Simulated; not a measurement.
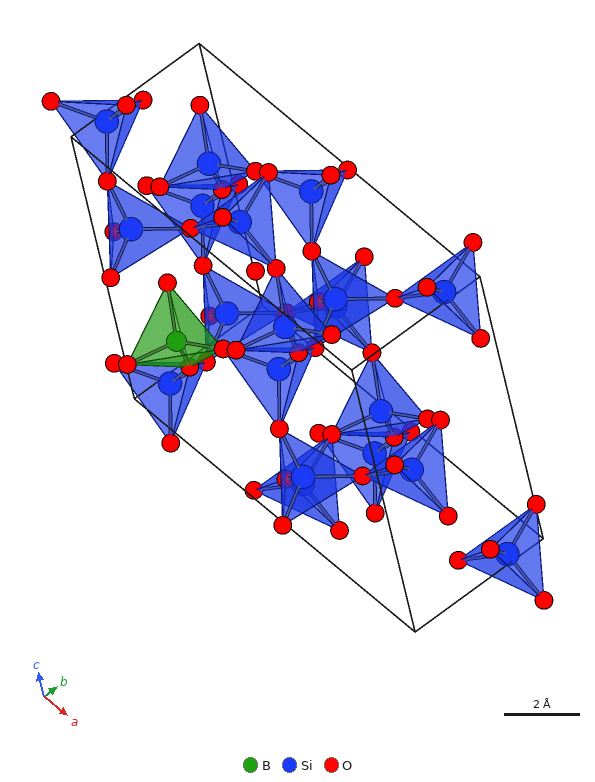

Fig. 1: The structure as given in the input (polyhedral view of the cell of the calculation, seen slightly off an axis; polyhedra are completed across the faces of the cell). An atom can appear more than once, as a periodic image.

## Field-gradient calculation of Si15BO32 (part 1 of 3)

The run: field-gradient calculation of Si15BO32 (defect cell, 48 atoms in the cell). Method and program: DFT, PBE, plane waves, PAW, spin-polarised.

The structure derives from an entry of the Crystallography Open Database.

## The input
```yaml
crystal:
  lattice:
    - [-4.982, 4.982, 6.963]
    - [4.982, -4.982, 6.963]
    - [4.982, 4.982, -6.963]
  atoms:
    - { symbol: B, position: [0.149485, 0.149485, 0.29897], spin: 1.0 }
    - { symbol: Si, position: [0.649485, 0.649485, 0.29897] }
    - { symbol: Si, position: [0.649485, 0.149485, 0.79897] }
    - { symbol: Si, position: [0.149485, 0.649485, 0.79897] }
    - { symbol: Si, position: [0.524485, 0.225515, 0.5] }
    - { symbol: Si, position: [0.024485, 0.725515, 0.5] }
    - { symbol: Si, position: [0.024485, 0.225515, 0.0] }
    - { symbol: Si, position: [0.524485, 0.725515, 0.0] }
    - { symbol: Si, position: [0.600515, 0.600515, 0.70103] }
    - { symbol: Si, position: [0.100515, 0.100515, 0.70103] }
    - { symbol: Si, position: [0.100515, 0.600515, 0.20103] }
    - { symbol: Si, position: [0.600515, 0.100515, 0.20103] }
    - { symbol: Si, position: [0.475515, 0.774485, 0.5] }
    - { symbol: Si, position: [0.975515, 0.274485, 0.5] }
    - { symbol: Si, position: [0.975515, 0.774485, 0.0] }
    - { symbol: Si, position: [0.475515, 0.274485, 0.0] }
    - { symbol: O, position: [0.1408, 0.20901, 0.17168] }
    - { symbol: O, position: [0.6408, 0.70901, 0.17168] }
    - { symbol: O, position: [0.6408, 0.20901, 0.67168] }
    - { symbol: O, position: [0.1408, 0.70901, 0.67168] }
    - { symbol: O, position: [0.58401, 0.41233, 0.56821] }
    - { symbol: O, position: [0.08401, 0.91233, 0.56821] }
    - { symbol: O, position: [0.08401, 0.41233, 0.06821] }
    - { symbol: O, position: [0.58401, 0.91233, 0.06821] }
    - { symbol: O, position: [0.78733, 0.71912, 0.82832] }
    - { symbol: O, position: [0.28733, 0.21912, 0.82832] }
    - { symbol: O, position: [0.28733, 0.71912, 0.32832] }
    - { symbol: O, position: [0.78733, 0.21912, 0.32832] }
    - { symbol: O, position: [0.59412, 0.7658, 0.43179] }
    - { symbol: O, position: [0.09412, 0.2658, 0.43179] }
    - { symbol: O, position: [0.09412, 0.7658, 0.93179] }
    - { symbol: O, position: [0.59412, 0.2658, 0.93179] }
    - { symbol: O, position: [0.4842, 0.65588, 0.56821] }
    - { symbol: O, position: [0.9842, 0.15588, 0.56821] }
    - { symbol: O, position: [0.9842, 0.65588, 0.06821] }
    - { symbol: O, position: [0.4842, 0.15588, 0.06821] }
    - { symbol: O, position: [0.54099, 0.6092, 0.82832] }
    - { symbol: O, position: [0.04099, 0.1092, 0.82832] }
    - { symbol: O, position: [0.04099, 0.6092, 0.32832] }
    - { symbol: O, position: [0.54099, 0.1092, 0.32832] }
    - { symbol: O, position: [0.33767, 0.16599, 0.43179] }
    - { symbol: O, position: [0.83767, 0.66599, 0.43179] }
    - { symbol: O, position: [0.83767, 0.16599, 0.93179] }
    - { symbol: O, position: [0.33767, 0.66599, 0.93179] }
    - { symbol: O, position: [0.53088, 0.46267, 0.17168] }
    - { symbol: O, position: [0.03088, 0.96267, 0.17168] }
    - { symbol: O, position: [0.03088, 0.46267, 0.67168] }
    - { symbol: O, position: [0.53088, 0.96267, 0.67168] }
magnetization:
  spin_polarized: true
kpoints:
  mp_grid: { grid: [3, 3, 3] }
scf:
  occupations: { method: fermi_dirac, width: 0.01 }
hamiltonian:
  xc: pbe
  pseudopotentials: { kind: paw }
output:
  forces: true
  stress: true
  populations: true
  efg:
    quadrupole_moments_barn: { B: 0.04059, O: -0.02558 }
    contact_densities: true
  write_density: true
  write_potential: true
  elf: true
  volumetric_format: npy
basis:
  ecutwfc: "600 eV"
```

Launch command:
```bash
dft run input.yaml --threads 4 --pin off --max-ram 10240MiB --backend cpu --events-out ev --progress --plain --runs-dir out
```

## Log
```
Engine: dft, aarch64-unknown-linux-gnu
Pseudopotentials: kind: paw
Pseudopotential: B, paw, valence charge 3, recommended cutoff 420 eV (normal), B.paw
Pseudopotential: Si, paw, valence charge 4, recommended cutoff 420 eV (normal), Si.paw
Pseudopotential: O, paw, valence charge 6, recommended cutoff 420 eV (normal), O.paw
Functional definition: PBE
  parameter kappa = 0.804
  parameter beta = 0.06672455060314922
  exchange = pbe_x(kappa = kappa, mu = beta*pi^2/3)
  correlation = pbe_c(beta = beta)
Crystal: 48 atoms, lattice volume = 691.296 Å³
Basis set: ecut = 600 eV, 23079 PW (Γ), exchange–correlation on 160×160×160 points (8 copies of the dense FFT grid, shifted against one another)
Bands: 176, of which v1, the nominal top of the filled ones, is band 128 counted from 1 (127 counted from 0)
Symmetry: 2 space group operations
Space group: C2 (ITA 5), of the structure as read, at distance tolerance 8.8e-5 Å
Magnetic group: BNS 5.13 (UNI 20), of the structure as read, at distance tolerance 8.8e-5 Å
k-points: 10 of 27 (time reversal used)
Non-local potential: B, projectors of the file, l = 0: 2, l = 1: 2, l = 2: 1
Non-local potential: Si, projectors of the file, l = 0: 2, l = 1: 2, l = 2: 2
Non-local potential: O, projectors of the file, l = 0: 2, l = 1: 2, l = 2: 1
PAW form: soft (Blöchl's): semilocal exchange-correlation on the pseudo side does not see the compensation charge
PAW one-centre angular grid: B, 110 points (default); XC on 64 Gauss nodes
PAW one-centre angular grid: Si, 110 points (default); XC on 64 Gauss nodes
PAW one-centre angular grid: O, 110 points (default); XC on 64 Gauss nodes
Initial density: superposition of atomic densities (chi_scale 0.1, normalization cell, long waves kept (reshape's long-wave potential 0.08 eV rms))
Starting moments: Σ|m| = 1 μB on 1 of 48 sites
Initial wavefunctions: pseudopotential atomic-orbital guess
Functional: x = pbe(κ = 0.804, μ = 0.2195149727645171), c = pbe(β = 0.06672455060314922)
SCF iter   1: F=—  HF=-27927.611306 eV  |F-HF|=—  |Δ(HF+E_count)|=         —  Δρ=6.22e-2 (↑6.22e-2 ↓6.10e-2)  dr2=9.45e1  dr2_m=1.86e-1  M=0.529 μB ∫|m|=0.581 μB  β_m=0.30  ethr=3.10e-3  ⟨swp⟩=6.2  Hψ=15007  notcnv=0  defer=448
preconditioner: auto → Kerker (q_TF=auto, 2.310 Å⁻¹)  [metal: Δε(μ)=0.006 eV  Ē_g=17.978 eV  σ=0.010 eV  W_gap=0.14  n_scr=136 (ndim 8)  ℏωp=22.6 eV  f_vac=0.121  D(μ)=24.54/eV (n_scr^D=172)]
spin=Collinear: Kerker preconditioning applied to the charge; magnetization (m = ρ↑ − ρ↓) channel mixes plain (no charge-response kernel on spin).
SCF iter   2: F=—  HF=-27907.172668 eV  |F-HF|=—  |Δ(HF+E_count)|=    2.04e1  Δρ=3.36e-2 (↑3.36e-2 ↓3.21e-2)  dr2=2.90e1  dr2_m=1.67e-1  M=0.850 μB ∫|m|=0.880 μB  β_m=0.30  ethr=3.10e-3  ⟨swp⟩=3.0  Hψ=6690  notcnv=0  defer=842
SCF iter   3: F=—  HF=-27900.074758 eV  |F-HF|=—  |Δ(HF+E_count)|=    7.10e0  Δρ=1.64e-2 (↑1.60e-2 ↓1.64e-2)  dr2=3.79e0  dr2_m=7.33e-2  M=0.871 μB ∫|m|=0.898 μB  β_m=0.30  ethr=3.10e-3  ⟨swp⟩=3.2  Hψ=5475  notcnv=0  defer=842
SCF iter   4: F=—  HF=-27899.783956 eV  |F-HF|=—  |Δ(HF+E_count)|=   2.91e-1  Δρ=8.69e-3 (↑4.10e-3 ↓8.69e-3)  dr2=1.04e0  dr2_m=1.19e-1  M=0.980 μB ∫|m|=1.009 μB  β_m=0.30  ethr=1.48e-3  ⟨swp⟩=2.1  Hψ=4184  notcnv=0  defer=842
SCF iter   5: F=—  HF=-27899.795435 eV  |F-HF|=—  |Δ(HF+E_count)|=   1.15e-2  Δρ=3.99e-3 (↑3.46e-3 ↓3.99e-3)  dr2=3.42e-1  dr2_m=3.96e-2  M=0.999 μB ∫|m|=1.028 μB  β_m=0.30  ethr=4.07e-4  ⟨swp⟩=2.0  Hψ=3458  notcnv=0  defer=842
SCF iter   6: F=—  HF=-27899.863282 eV  |F-HF|=—  |Δ(HF+E_count)|=   6.78e-2  Δρ=3.17e-3 (↑3.07e-3 ↓3.17e-3)  dr2=2.03e-1  dr2_m=2.45e-2  M=1.000 μB ∫|m|=1.034 μB  β_m=0.30  ethr=1.34e-4  ⟨swp⟩=2.0  Hψ=2934  notcnv=0  defer=842
SCF iter   7: F=—  HF=-27899.993974 eV  |F-HF|=—  |Δ(HF+E_count)|=   1.31e-1  Δρ=2.06e-3 (↑2.06e-3 ↓1.31e-3)  dr2=3.44e-2  dr2_m=1.22e-2  M=1.000 μB ∫|m|=1.036 μB  β_m=0.30  ethr=7.98e-5  ⟨swp⟩=3.0  Hψ=4531  notcnv=0  defer=842
Mixer restart at iter 7: flushing history
spin-set hold released at iteration 7 (site moments contracting): the magnetisation degrees of freedom join the quasi-Newton model from the next iteration; the mixer history was flushed
SCF iter   8: F=—  HF=-27900.006058 eV  |F-HF|=—  |Δ(HF+E_count)|=   1.21e-2  Δρ=1.62e-3 (↑1.43e-3 ↓1.62e-3)  dr2=2.13e-2  dr2_m=1.16e-2  M=1.000 μB ∫|m|=1.043 μB  β_m=0.59  ethr=1.35e-5  ⟨swp⟩=2.1  Hψ=4271  notcnv=0  defer=842
SCF iter   9: F=—  HF=-27900.023716 eV  |F-HF|=—  |Δ(HF+E_count)|=   1.77e-2  Δρ=9.62e-4 (↑7.96e-4 ↓9.62e-4)  dr2=1.23e-2  dr2_m=3.54e-3  M=1.000 μB ∫|m|=1.057 μB  β_m=0.80  ethr=8.36e-6  ⟨swp⟩=2.9  Hψ=5104  notcnv=0  defer=842
SCF iter  10: F=—  HF=-27900.037190 eV  |F-HF|=—  |Δ(HF+E_count)|=   1.35e-2  Δρ=1.20e-3 (↑4.79e-4 ↓1.20e-3)  dr2=1.83e-2  dr2_m=1.89e-3  M=1.000 μB ∫|m|=1.089 μB  β_m=0.72  ethr=4.82e-6  ⟨swp⟩=3.0  Hψ=5610  notcnv=0  defer=842
SCF iter  11: F=—  HF=-27900.038001 eV  |F-HF|=—  |Δ(HF+E_count)|=   8.12e-4  Δρ=2.13e-4 (↑1.59e-4 ↓2.13e-4)  dr2=1.84e-3  dr2_m=1.12e-4  M=1.000 μB ∫|m|=1.102 μB  β_m=0.86  ethr=4.82e-6  ⟨swp⟩=2.3  Hψ=4887  notcnv=0  defer=842
SCF iter  12: F=—  HF=-27900.038457 eV  |F-HF|=—  |Δ(HF+E_count)|=   4.56e-4  Δρ=2.97e-4 (↑5.36e-5 ↓2.97e-4)  dr2=1.12e-3  dr2_m=1.28e-4  M=1.000 μB ∫|m|=1.098 μB  β_m=0.93  ethr=7.23e-7  ⟨swp⟩=2.0  Hψ=4208  notcnv=0  defer=842
SCF iter  13: F=—  HF=-27900.038372 eV  |F-HF|=—  |Δ(HF+E_count)|=   8.51e-5  Δρ=4.55e-5 (↑4.52e-5 ↓4.55e-5)  dr2=1.78e-4  dr2_m=9.32e-7  M=1.000 μB ∫|m|=1.097 μB  β_m=0.92  ethr=4.39e-7  ⟨swp⟩=2.0  Hψ=3778  notcnv=0  defer=842
SCF iter  14: F=—  HF=-27900.038343 eV  |F-HF|=—  |Δ(HF+E_count)|=   2.92e-5  Δρ=7.92e-5 (↑2.74e-5 ↓7.92e-5)  dr2=1.14e-4  dr2_m=8.87e-6  M=1.000 μB ∫|m|=1.097 μB  β_m=0.96  ethr=7.00e-8  ⟨swp⟩=2.0  Hψ=4291  notcnv=0  defer=842
SCF iter  15: F=—  HF=-27900.038331 eV  |F-HF|=—  |Δ(HF+E_count)|=   1.23e-5  Δρ=8.82e-5 (↑2.18e-5 ↓8.82e-5)  dr2=1.03e-4  dr2_m=8.97e-6  M=1.000 μB ∫|m|=1.097 μB  β_m=0.91  ethr=4.48e-8  ⟨swp⟩=2.0  Hψ=4763  notcnv=0  defer=842
SCF iter  16: F=—  HF=-27900.038321 eV  |F-HF|=—  |Δ(HF+E_count)|=   9.92e-6  Δρ=6.15e-5 (↑1.61e-5 ↓6.15e-5)  dr2=4.79e-5  dr2_m=4.75e-6  M=1.000 μB ∫|m|=1.097 μB  β_m=0.82  ethr=4.03e-8  ⟨swp⟩=2.0  Hψ=4328  notcnv=0  defer=842
SCF iter  17: F=—  HF=-27900.038457 eV  |F-HF|=—  |Δ(HF+E_count)|=   1.36e-4  Δρ=3.60e-5 (↑7.03e-6 ↓3.60e-5)  dr2=1.59e-5  dr2_m=1.74e-6  M=1.000 μB ∫|m|=1.097 μB  β_m=0.91  ethr=1.88e-8  ⟨swp⟩=1.8  Hψ=4329  notcnv=0  defer=842
SCF iter  18: F=—  HF=-27900.038455 eV  |F-HF|=—  |Δ(HF+E_count)|=   1.98e-6  Δρ=4.19e-6 (↑3.22e-6 ↓4.19e-6)  dr2=7.48e-7  dr2_m=1.38e-8  M=1.000 μB ∫|m|=1.097 μB  β_m=0.89  ethr=6.24e-9  ⟨swp⟩=2.0  Hψ=3852  notcnv=0  defer=842
SCF iter  19: F=—  HF=-27900.038455 eV  |F-HF|=—  |Δ(HF+E_count)|=   1.12e-7  Δρ=5.61e-6 (↑2.56e-6 ↓5.61e-6)  dr2=4.41e-7  dr2_m=3.21e-8  M=1.000 μB ∫|m|=1.097 μB  β_m=0.74  ethr=2.93e-10  ⟨swp⟩=2.0  Hψ=4848  notcnv=0  defer=842
SCF iter  20: F=—  HF=-27900.038455 eV  |F-HF|=—  |Δ(HF+E_count)|=   4.99e-8  Δρ=1.34e-6 (↑5.47e-7 ↓1.34e-6)  dr2=5.56e-8  dr2_m=2.19e-9  M=1.000 μB ∫|m|=1.097 μB  β_m=0.87  ethr=3.92e-11  ⟨swp⟩=19.9  Hψ=33919  notcnv=0
SCF iter  21: F=—  HF=-27900.038455 eV  |F-HF|=—  |Δ(HF+E_count)|=   2.99e-9  Δρ=1.12e-6 (↑3.27e-7 ↓1.12e-6)  dr2=2.36e-8  dr2_m=1.74e-9  M=1.000 μB ∫|m|=1.097 μB  β_m=0.94  ethr=2.18e-11  ⟨swp⟩=7.7  Hψ=17961  notcnv=0
SCF iter  22: F=-27900.038455 eV  HF=-27900.038455 eV  |F-HF|=3.02e-9  |Δ(HF+E_count)|=   2.16e-9  Δρ=3.24e-7 (↑2.78e-7 ↓3.24e-7)  dr2=4.54e-9  dr2_m=4.15e-11  M=1.000 μB ∫|m|=1.097 μB  ethr=9.24e-12  ⟨swp⟩=7.0  Hψ=17448  notcnv=0
SCF 1 converged in 22 iterations: F = -27900.038455 eV  dr2 = 4.54e-9
  greatest PAW one-centre occupation: 0.864 electrons in one spin orbital (limit 2), on the O atom at site 37 (counted from 0), in its partial waves of l = 0
```

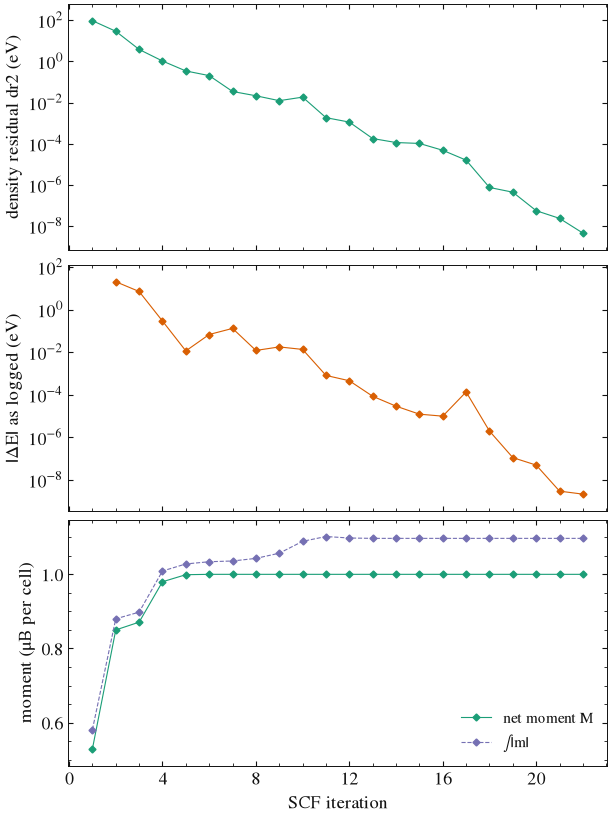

Fig. 2: Convergence of the self-consistent field: density residual dr2, size of the energy change and magnetic moment against the SCF iteration. The residual falls almost steadily, with no more than small rises. The net moment goes from 0.5 to 1.0 μB per cell.

```
SCF converged after 22 iterations
Magnetization: 1.0000 μB (128.0000 up, 127.0000 down)
Absolute magnetization: 1.0975 μB (∫|ρ↑−ρ↓|, with the PAW one-centre terms)
Spin contamination: 0.0015 ħ² per cell (⟨S²⟩ above its minimum at these occupations)
Per-site moments (μB) at R_I (Å): [(-0.007935716334309794, 0.6617591198823223), (-3.3712383430138366e-6, 0.661759119882322), (-6.593968524182526e-5, 0.6617591198823222), (-6.59396852418225e-5, 0.661759119882322), (-0.0006783209386746741, 0.6617591198823221), (-7.436046335355273e-6, 0.6617591198823221), (-0.0008546611097699739, 0.6617591198823221), (-1.2073727389901051e-6, 0.6617591198823214), (-6.13234796318746e-5, 0.6617591198823225), (-6.132347963188791e-5, 0.661759119882322), (-0.00018723982296648181, 0.6617591198823221), (3.718368173115169e-5, 0.6617591198823218), (-7.4360463353432555e-6, 0.6617591198823216), (-0.0006783209386746745, 0.661759119882322), (-0.0008546611097699066, 0.661759119882322), (-1.2073727390306865e-6, 0.661759119882322), (0.1393939680423005, 0.6617591198823223), (0.00019842233953837766, 0.6617591198823225), (0.007648312700974207, 0.6617591198823224), (0.0011321501465976075, 0.661759119882322), (0.01809427211232198, 0.6617591198823223), (0.0020368912117886585, 0.6617591198823224), (0.02076310151172521, 0.6617591198823221), (0.0014668946966054038, 0.6617591198823225), (0.020653555502201888, 0.6617591198823225), (0.0010658161925785172, 0.6617591198823225), (0.0018981282221637527, 0.6617591198823221), (0.019876734332240603, 0.6617591198823218), (0.00019459497610559522, 0.6617591198823224), (0.14150969095747487, 0.6617591198823224), (0.006195009621636342, 0.661759119882322), (0.0014542074964702372, 0.661759119882322), (0.0020368912117886004, 0.6617591198823216), (0.018094272112321994, 0.661759119882322), (0.020763101511725172, 0.6617591198823224), (0.0014668946966053557, 0.6617591198823221), (0.001065816192578577, 0.6617591198823225), (0.020653555502201795, 0.661759119882322), (0.0018981282221636833, 0.6617591198823224), (0.019876734332240638, 0.6617591198823225), (0.1415096909574744, 0.6617591198823221), (0.00019459497610555289, 0.6617591198823221), (0.006195009621636251, 0.6617591198823224), (0.001454207496470224, 0.6617591198823214), (0.00019842233953835521, 0.661759119882322), (0.13939396804230014, 0.6617591198823223), (0.007648312700974111, 0.661759119882322), (0.0011321501465976235, 0.6617591198823222)]
Free energy (F): -27900.038455 eV
Harris-Foulkes:  -27900.038455 eV  (|F-HF|=3.02e-9)
Internal energy: -27900.037739 eV  (E = F + TS)
E sigma→0 (E₀):  -27900.038097 eV
Entropy (-TS):   -0.000716 eV (-0.015 meV/atom)
Fermi energy:    1.288980 eV
--- Per-component energies (eV) ---
  E_band       = -1460.270572
  E_kinetic    = 6434.116765
  E_local      = -18138.936622  (includes V_loc(G=0)·N_el)
  E_nonlocal   = 1918.388734
  E_hartree    = 6665.189690
  E_xc         = -3239.916541
  E_vxc        = -3777.509085  (∫ρ·V_xc dr)
  E_paw        = -12867.015760  (= ΣΔE_a)
  E_vpaw       = -1226.726855  (= ΣTr[D̂ρ^β])
  E_aug_tail   = 0.020532  (compensation charges beyond the density's cutoff)
  E_ewald      = -8671.884537
  E_smearing   = -0.000716  (= −TS)
  E_closure    = 0.000000  (closes the sum)
  Σ components = -27900.038455   (vs F -27900.038455, Δ=0.00e0)
```

Cost: a run of the calculation behind this (48 atoms in its input) took 5.8 min (wall time) on 4 threads of Arm Neoverse V2, with a peak memory of 5.6 GiB. The host was shared, so the time is rough. The program was a development build.
